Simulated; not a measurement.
# X-ray emission from the valence band of NaClO₄

NaClO₄ in the tetragonal space group I4̄2m; a = 4.925 Å and c = 6.306 Å. Computed with LDA (a plane-wave cutoff of 420 eV and 8 × 8 × 8 k-points); the density of states was taken on 12 × 12 × 12 k-points. Each emission line was made from the density of states around the emitting atom, broadened by 0.8 eV (Gaussian, full width), by the core hole's lifetime and by 0.03 eV more for each eV of depth, for the lifetime of the hole that is left in the band, without transition matrix elements; energies count from the valence-band top, not from the core level.

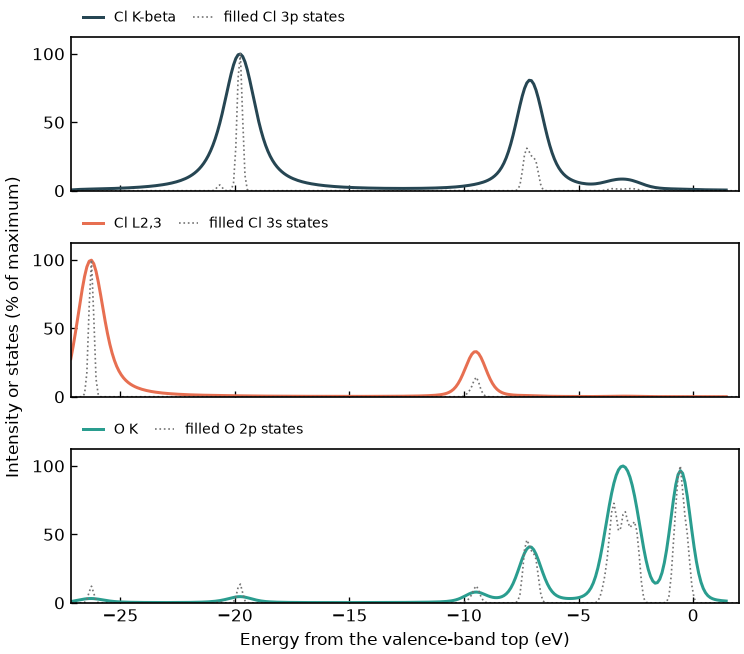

Maxima of at least 15 % of a line's height: Cl K-beta at −19.8 eV (100 %) and −7.1 eV (81 %); Cl L2,3 at −26.3 eV (100 %) and −9.5 eV (33 %); O K at −7.1 eV (41 %), −3.1 eV (100 %) and −0.5 eV (97 %). Each line shows only some of the states around its own atom: Cl K-beta the p states of Cl; Cl L2,3 the s and d states of Cl (this run's projection holds Cl 3s alone); O K the p states of O.

The structure is taken as given: this run doesn't tell whether it is the form that the compound takes at room conditions.

Measured cost: 34 s on 2 threads of Arm Neoverse V2, shared host (SCF, bands and DOS, LDA, NaClO4, 6 atoms, k-mesh 8×8×8, cutoff 420 eV, dense mesh 12×12×12).
